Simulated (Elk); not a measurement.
System: Au (slab).

The calculation's input:

```
tasks
  0
  33
  43
  53

xctype
  20

rgkmax
  8.0

gmaxvr
  14.0

lmaxapw
  9

lmaxo
  8

nrmtscf
  1.5

nempty
  8

epspot
  1e-06

epsengy
  1e-05

maxscl
  120

stype
  3

swidth
  0.001837466

tforce
  .true.

plot3d
  0 0 0
  1 0 0
  0 1 0
  0 0 1
  11 11 89

tshift
  .false.

sppath
  './'

avec
  5.48020275760 0.00000000000 0.00000000000
  -2.74010137870 4.74599480592 0.00000000000
  0.00000000000 0.00000000000 46.78961884573

atoms
  1
  'Au.in'
  5
  0.6666666667 0.3333333334 0.3029079160   0.000 0.000 0.000
  0.3333333333 0.6666666666 0.4014539580   0.000 0.000 0.000
  0.6666666667 0.3333333334 0.5000000000   0.000 0.000 0.000
  0.3333333333 0.6666666666 0.5985460420   0.000 0.000 0.000
  0.6666666667 0.3333333334 0.6970920840   0.000 0.000 0.000

ngridk
  8 8 1
```

Run with:

```sh
OMP_NUM_THREADS=8 elk
```

Theory: Elk 11.2.3 (patched build), Kohn-Sham DFT of a periodic cell, PBE, APW+lo.

Q: What will maps of the electron density and electron localisation function show?

A: Au–Au (2.90 Å): the density is about 0.28 e/Å³ at the midpoint; the ELF is about 0.20 at the midpoint (no shared electron pair shows on this line).

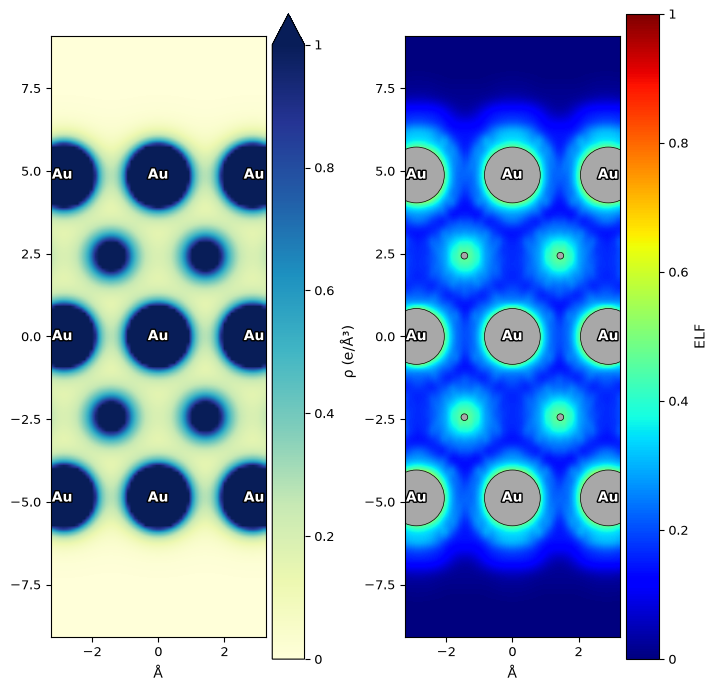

Computed electron density and electron localisation function on the (11̄0) plane of the calculation cell, a cut from vacuum to vacuum, in this order. Grey discs cover the atomic cores in the ELF map. Atoms just off the plane (Au, 0.8 Å away) can leave unmarked features too.

The calculation treats all electrons.

The PBE single point behind this (5 atoms in its input) took 93 s (wall time) on 8 threads of Arm Neoverse V1. The host was shared with other jobs, which can slow a run.
